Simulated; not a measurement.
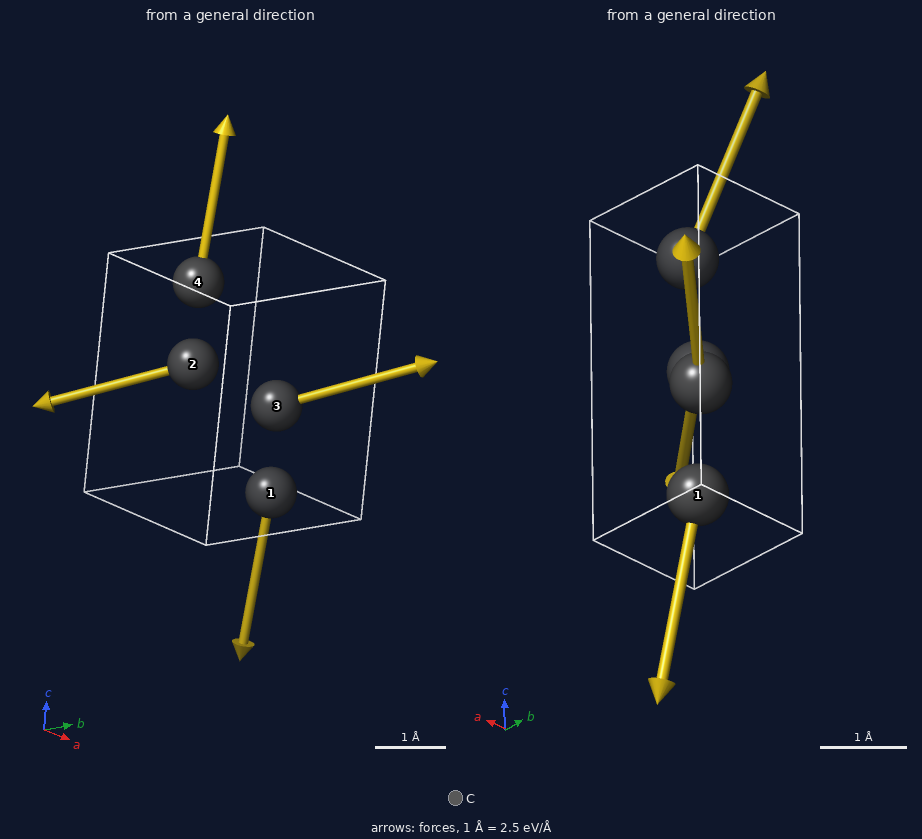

A spheres-only picture of a crystal structure, seen from two general directions. The lines enclose the cell (the run's own, in a reduced setting); boundary atoms appear with their images. The arrows are the computed forces on the atoms.

System: C. Calculation details: DFT r2SCAN, scalar-relativistic, plane waves, PAW; plane-wave cutoff 500 eV, k-points about 0.27 Å⁻¹ apart, Gaussian smearing of 0.05 eV, no spin polarisation.

Question: Do the forces show a relaxed structure?

Answer: No. The atoms still feel forces of up to about 5.6 eV/Å, far above a usual threshold of 0.01 to 0.03 eV/Å.

Its origin is an entry, possibly a prediction, of the Crystallography Open Database. The cell was then strained or its atoms displaced on purpose. It was run through an electronic-structure code as a DFT input.

The r2SCAN single point behind this (4 atoms in its input) took 11 s on 2 threads of Intel Xeon Platinum 8259CL (Skylake/Cascade Lake), with a peak memory of 0.52 GiB. The host was shared, and the program was a development build.
